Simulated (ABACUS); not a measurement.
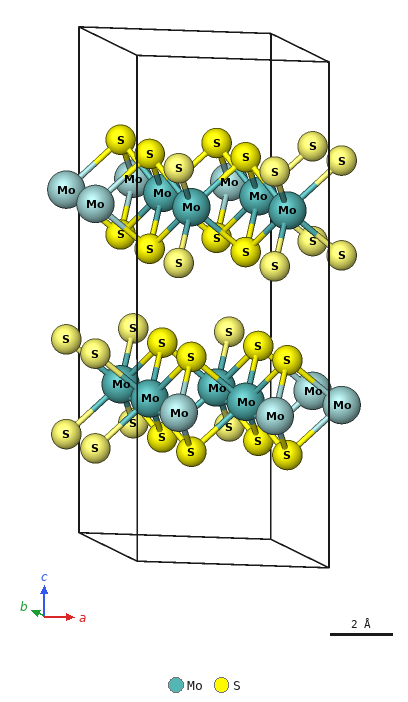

*The input geometry (ball-and-stick view of the 2 × 2 repeat of the cell, with the vacuum cut short, seen slightly off an axis; neighbours outside the cell are drawn fainter). An atom can appear more than once, as a periodic image.*

Band-structure run of MoS$_{2}$ (part 1 of 2)

- system: MoS$_{2}$ (P-3m1, 6 atoms in the cell)
- method: Kohn-Sham DFT of a periodic cell, LDA, PseudoDojo NC SR 0.4.1 LDA standard, no spin polarisation (ABACUS 3.10.1)

The structure derives from a Materials Project entry.

## Input
```
INPUT_PARAMETERS
suffix              MoS2
calculation         scf
basis_type          pw
pseudo_dir          ./
symmetry            1
dft_functional      pz
ecutwfc             81
pseudo_rcut         7
nspin               1
nbands              38
ks_solver           dav
smearing_method     fd
smearing_sigma      0.00367493
scf_thr             1e-08
scf_nmax            100
mixing_type         broyden
mixing_beta         0.7
cal_force           1
cal_stress          1
out_chg             1
kpar                4
```

## File STRU
```
ATOMIC_SPECIES
Mo 95.9500 Mo.upf
S 32.0600 S.upf

LATTICE_CONSTANT
6.0179111844

LATTICE_VECTORS
1.0000000000 0.0000000000 0.0000000000
-0.5000000000 0.8660254038 0.0000000000
0.0000000000 0.0000000000 6.8049152506

ATOMIC_POSITIONS
Cartesian

Mo
0.0
2
-0.0000000001 0.5773502692 5.7920732298 1 1 1
0.5000000000 0.2886751346 1.0128420208 1 1 1

S
0.0
4
0.5000000000 0.2886751346 5.3052847061 1 1 1
-0.0000000001 0.5773502692 0.5256865080 1 1 1
0.5000000000 0.2886751346 6.2792287425 1 1 1
-0.0000000001 0.5773502692 1.4996305444 1 1 1
```

## File KPT
```
K_POINTS
0
Gamma
8 8 2 0 0 0
```

Run on 4 threads of AMD EPYC (Zen 3), 192 GiB of memory available, shared host.

Launch command:
```bash
OMP_NUM_THREADS=1 mpirun -np 4 abacus > log
```

## The program's output
```
ABACUS v3.10.1

               Atomic-orbital Based Ab-initio Computation at UStc

 ------------------------------------------------------------------------------------

 READING GENERAL INFORMATION
                           global_out_dir = OUT.MoS2/
                           global_in_card = INPUT
                               pseudo_dir = ./
                              orbital_dir =
                                    DSIZE = 4
                                    GSIZE = 1

 READING UNITCELL INFORMATION
                                    ntype = 2
                  lattice constant (Bohr) = 6.01791
              lattice constant (Angstrom) = 3.18454

 READING ATOM TYPE 1
                               atom label = Mo
                      L=0, number of zeta = 1
                      L=1, number of zeta = 1
                      L=2, number of zeta = 1
             number of atom for this type = 2

 READING ATOM TYPE 2
                               atom label = S
                      L=0, number of zeta = 1
                      L=1, number of zeta = 1
                      L=2, number of zeta = 1
             number of atom for this type = 4

                        TOTAL ATOM NUMBER = 6
CARTESIAN COORDINATES ( UNIT =       6.017911184400 Bohr ).
    atom                   x                   y                   z     mag                  vx                  vy                  vz
tauc_Mo1           -0.0000000001        0.5773502692        5.7920732298  0.0000        0.0000000000        0.0000000000        0.0000000000
tauc_Mo2            0.5000000000        0.2886751346        1.0128420208  0.0000        0.0000000000        0.0000000000        0.0000000000
tauc_S1            0.5000000000        0.2886751346        5.3052847061  0.0000        0.0000000000        0.0000000000        0.0000000000
tauc_S2           -0.0000000001        0.5773502692        0.5256865080  0.0000        0.0000000000        0.0000000000        0.0000000000
tauc_S3            0.5000000000        0.2886751346        6.2792287425  0.0000        0.0000000000        0.0000000000        0.0000000000
tauc_S4           -0.0000000001        0.5773502692        1.4996305444  0.0000        0.0000000000        0.0000000000        0.0000000000

                          Volume (Bohr^3) = 1284.37
                             Volume (A^3) = 190.324

 Lattice vectors: (Cartesian coordinate: in unit of a_0)
                   +1                  +0                  +0
                 -0.5           +0.866025                  +0
                   +0                  +0            +6.80492
 Reciprocal vectors: (Cartesian coordinate: in unit of 2 pi/a_0)
                   +1            +0.57735                  -0
                   -0             +1.1547                  -0
                   +0                  -0           +0.146953
 The esolver type has been set to : ksdft_pw

                PAO radial cut off (Bohr) = 7

 Read in pseudopotential file is Mo.upf
                     pseudopotential type = NC
          exchange-correlation functional = SLAPWNOGXNOGC
                 nonlocal core correction = 1
                        valence electrons = 14
                                     lmax = 2
                           number of zeta = 4
                     number of projectors = 6
                           L of projector = 0
                           L of projector = 0
                           L of projector = 1
                           L of projector = 1
                           L of projector = 2
                           L of projector = 2
 XC functional updated to : pz
          exchange-correlation functional = PZ
                PAO radial cut off (Bohr) = 7

 Read in pseudopotential file is S.upf
                     pseudopotential type = NC
          exchange-correlation functional = SLAPWNOGXNOGC
                 nonlocal core correction = 1
                        valence electrons = 6
                                     lmax = 2
                           number of zeta = 2
                     number of projectors = 6
                           L of projector = 0
                           L of projector = 0
                           L of projector = 1
                           L of projector = 1
                           L of projector = 2
                           L of projector = 2
 XC functional updated to : pz
          exchange-correlation functional = PZ
     initial pseudo atomic orbital number = 36

 SETUP THE ELECTRONS NUMBER
            electron number of element Mo = 14
      total electron number of element Mo = 28
             electron number of element S = 6
       total electron number of element S = 24
            AUTOSET number of electrons:  = 52
                           occupied bands = 26
                                   NBANDS = 38
                                   NLOCAL = 54

%%%%%%%%%%%%%%%%%%%%%%%%%%%%%%%%%%%%%%%%%%%%%%%%%%%%%%%%%%%%%%%%%%%%%%%%%%%%%%%%%%%%%%%%%%%%%%%%%%%%%%%%%%
 Warning: the number of valence electrons in pseudopotential > 6 for Mo: [Kr] 4d5 5s1
 Pseudopotentials with additional electrons can yield (more) accurate outcomes, but may be less efficient.
 If you're confident that your chosen pseudopotential is appropriate, you can safely ignore this warning.
%%%%%%%%%%%%%%%%%%%%%%%%%%%%%%%%%%%%%%%%%%%%%%%%%%%%%%%%%%%%%%%%%%%%%%%%%%%%%%%%%%%%%%%%%%%%%%%%%%%%%%%%%%

 SETUP THE PLANE WAVE BASIS
 energy cutoff for charge/potential (unit:Ry) = 324
            fft grid for charge/potential = [ 36, 36, 240 ]
                        fft grid division = [ 1, 1, 1 ]
        big fft grid for charge/potential = [ 36, 36, 240 ]
                                     nbxx = 311040
                                     nrxx = 311040

 SETUP PLANE WAVES FOR CHARGE/POTENTIAL
                    number of plane waves = 126439
                         number of sticks = 805

 PARALLEL PW FOR CHARGE/POTENTIAL
     PROC   COLUMNS(POT)             PW
        1            805         126439
 --------------- sum -------------------
        1            805         126439
                            number of |g| = 6001
                                  max |g| = 297.189
                                  min |g| = 0

----------- Double Check Mixing Parameters Begin ------------
mixing_type: broyden
mixing_beta: 0.7
mixing_gg0: 1
mixing_gg0_min: 0.1
mixing_ndim: 8
----------- Double Check Mixing Parameters End ------------

 LATTICE VECTORS: (CARTESIAN COORDINATE: IN UNIT OF A0)
                   +1                  +0                  +0
                 -0.5           +0.866025                  +0
                   +0                  +0            +6.80492
                       right hand lattice = 1
                                   NORM_A = 1
                                   NORM_B = 1
                                   NORM_C = 6.80492
                           ALPHA (DEGREE) = 90
                           BETA  (DEGREE) = 90
                           GAMMA (DEGREE) = 120

 The lattice vectors have been changed (STRU_SIMPLE.cif)

(for optimal symmetric configuration:)
                             BRAVAIS TYPE = 4
                     BRAVAIS LATTICE NAME = 04. Hexagonal cell
                                    ibrav = 4
                                    IBRAV = 4
                                  BRAVAIS = HEXAGONAL CELL
                       LATTICE CONSTANT A = 1
                                C/A RATIO = 6.80492
Original cell was already a primitive cell.
                        ROTATION MATRICES = 24
              PURE POINT GROUP OPERATIONS = 12
                   SPACE GROUP OPERATIONS = 12
                                       C2 = 3
                                       C3 = 2
                                       C4 = 0
                                       C6 = 0
                                       S1 = 3
                                       S3 = 0
                                       S4 = 0
                                       S6 = 2
                              POINT GROUP = D_3d
                                       C2 = 3
                                       C3 = 2
                                       C4 = 0
                                       C6 = 0
                                       S1 = 3
                                       S3 = 0
                                       S4 = 0
                                       S6 = 2
               POINT GROUP IN SPACE GROUP = D_3d

 SETUP K-POINTS
                                    nspin = 1
                   Input type of k points = Monkhorst-Pack(Gamma)
                                   nkstot = 128
                       right hand lattice = 1
(for reciprocal lattice: )
                             BRAVAIS TYPE = 4
                     BRAVAIS LATTICE NAME = 04. Hexagonal cell
                                    ibrav = 4
                       right hand lattice = 1
(for k-lattice: )
                             BRAVAIS TYPE = 4
                     BRAVAIS LATTICE NAME = 04. Hexagonal cell
                                    ibrav = 4
                       right hand lattice = 1
                        ROTATION MATRICES = 24
                               nkstot_ibz = 20
K-POINTS REDUCTION ACCORDING TO SYMMETRY
     IBZ    DIRECT_X    DIRECT_Y    DIRECT_Z  WEIGHT  ibz2bz
       1  0.00000000  0.00000000  0.00000000  0.0078       0
       2 -0.12500000  0.12500000  0.00000000  0.0469       1
       3 -0.25000000  0.25000000  0.00000000  0.0469       2
       4 -0.37500000  0.37500000  0.00000000  0.0469       3
       5  0.50000000  0.50000000  0.00000000  0.0234       4
       6 -0.12500000  0.25000000  0.00000000  0.0469       9
       7 -0.25000000  0.37500000  0.00000000  0.0938      10
       8  0.50000000  0.37500000  0.00000000  0.0938      11
       9  0.50000000  0.25000000  0.00000000  0.0469      18
      10  0.37500000  0.37500000  0.00000000  0.0469      19
      11  0.00000000  0.00000000  0.50000000  0.0078      64
      12 -0.12500000  0.12500000  0.50000000  0.0469      65
      13 -0.25000000  0.25000000  0.50000000  0.0469      66
      14 -0.37500000  0.37500000  0.50000000  0.0469      67
      15  0.50000000  0.50000000  0.50000000  0.0234      68
      16 -0.12500000  0.25000000  0.50000000  0.0469      73
      17 -0.25000000  0.37500000  0.50000000  0.0938      74
      18  0.50000000  0.37500000  0.50000000  0.0938      75
      19  0.50000000  0.25000000  0.50000000  0.0469      82
      20  0.37500000  0.37500000  0.50000000  0.0469      83

                               nkstot now = 20
[... K-POINTS DIRECT COORDINATES: 20 rows ...]

           k-point number in this process = 5
       minimum distributed K point number = 5
[... stars of the k points ...]

[... K-POINTS CARTESIAN COORDINATES: 5 rows ...]

[... K-POINTS DIRECT COORDINATES: 5 rows ...]

 SETUP PLANE WAVES FOR WAVE FUNCTIONS
     energy cutoff for wavefunc (unit:Ry) = 81
              fft grid for wave functions = [ 36, 36, 240 ]
                    number of plane waves = 22091
                         number of sticks = 253

 PARALLEL PW FOR WAVE FUNCTIONS
     PROC   COLUMNS(POT)             PW
        1            253          22091
 --------------- sum -------------------
        1            253          22091

 SETUP NONLOCAL PSEUDOPOTENTIALS IN PLANE WAVE BASIS
 Mo non-local projectors:
 projector 1 L=0
 projector 2 L=0
 projector 3 L=1
 projector 4 L=1
 projector 5 L=2
 projector 6 L=2
 S non-local projectors:
 projector 1 L=0
 projector 2 L=0
 projector 3 L=1
 projector 4 L=1
 projector 5 L=2
 projector 6 L=2
      TOTAL NUMBER OF NONLOCAL PROJECTORS = 108

 Init Non-Local PseudoPotential table :
 Init Non-Local-Pseudopotential done.

                                     npwx = 15891

 Make real space PAO into reciprocal space.
       max mesh points in Pseudopotential = 701
     dq(describe PAO in reciprocal space) = 0.01
                                    max q = 1084

 number of pseudo atomic orbitals for Mo is 4
WARNING: norm of atomic wavefunction # 3 of atomic type Mo is 0.999108, renormalized
WARNING: norm of atomic wavefunction # 4 of atomic type Mo is 0.990139, renormalized

 number of pseudo atomic orbitals for S is 2
WARNING: norm of atomic wavefunction # 1 of atomic type S is 0.999996, renormalized
WARNING: norm of atomic wavefunction # 2 of atomic type S is 0.999712, renormalized

 -------------------------------------------
 SELF-CONSISTENT
 -------------------------------------------
                                 init_chg = atomic

 PW ALGORITHM --------------- ION=   1  ELEC=   1--------------------------------

 Density error is 1.10274483303
                          Error Threshold = 0.01
----------------------------------------------------------
     Energy           Rydberg                 eV
----------------------------------------------------------
 E_KohnSham     -369.8255688003      -5031.7350017752
 E_Harris       -387.6842863489      -5274.7153194084
 E_Fermi        0.3323946721         4.5224615247
----------------------------------------------------------

 PW ALGORITHM --------------- ION=   1  ELEC=   2--------------------------------

 Density error is 5.307663169
                          Error Threshold = 0.00212066314044
----------------------------------------------------------
     Energy           Rydberg                 eV
----------------------------------------------------------
 E_KohnSham     -369.5159559146      -5027.5225023558
 E_Harris       -317.2087060787      -4315.8458578779
 E_Fermi        0.1746157218         2.3757687764
----------------------------------------------------------

 PW ALGORITHM --------------- ION=   1  ELEC=   3--------------------------------

 Density error is 0.141496360735
                          Error Threshold = 0.00212066314044
----------------------------------------------------------
     Energy           Rydberg                 eV
----------------------------------------------------------
 E_KohnSham     -370.3383344983      -5038.7115370062
 E_Harris       -377.1017559508      -5130.7326067365
 E_Fermi        0.3030310734         4.1229492697
----------------------------------------------------------

 PW ALGORITHM --------------- ION=   1  ELEC=   4--------------------------------

 Density error is 0.0035420920844
                          Error Threshold = 0.000272108386028
----------------------------------------------------------
     Energy           Rydberg                 eV
----------------------------------------------------------
 E_KohnSham     -370.3522913775      -5038.9014300908
 E_Harris       -371.0775781157      -5048.7694624132
 E_Fermi        0.2889367015         3.9311855014
----------------------------------------------------------

 PW ALGORITHM --------------- ION=   1  ELEC=   5--------------------------------

 Density error is 0.00120874399607
                          Error Threshold = 6.81171554693e-06
----------------------------------------------------------
     Energy           Rydberg                 eV
```
